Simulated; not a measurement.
# Which axis? Three views of Al₂ZnSe₄

Al₂ZnSe₄ in the tetragonal space group I4̄, a = 5.516 Å and c = 10.832 Å. The picture shows the structure after relaxing cell and atoms with PBEsol.

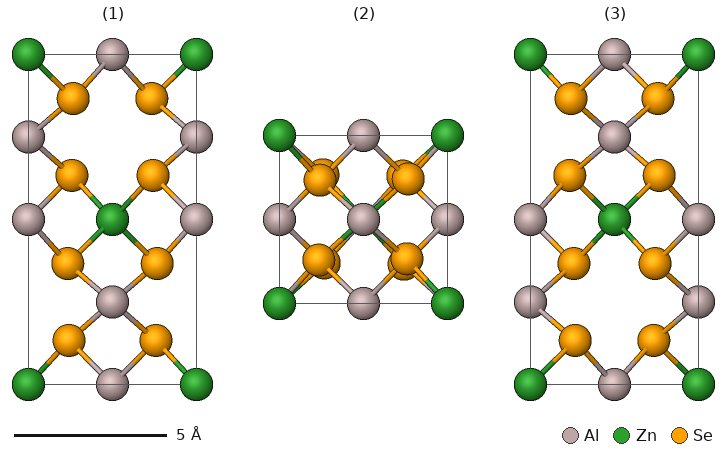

## Exercises

1. Which panel looks down c?

## Answers

1. Panel (2). Down c the outline of a tetragonal cell is a square, 5.52 Å on a side. The other two show rectangles of 5.52 by 10.83 Å.

Atoms that lie behind one another merge in such a view: the 27 balls drawn show at 20 places down a, 20 places down b and 17 places down c.

Cost of the run (cell relaxation, PBEsol, Al2ZnSe4, 7 atoms, k-mesh 6×6×6, cutoff 1170.1 eV): 83 s of wall time on 4 threads of Intel Xeon 6975P-C (Granite Rapids), shared host.
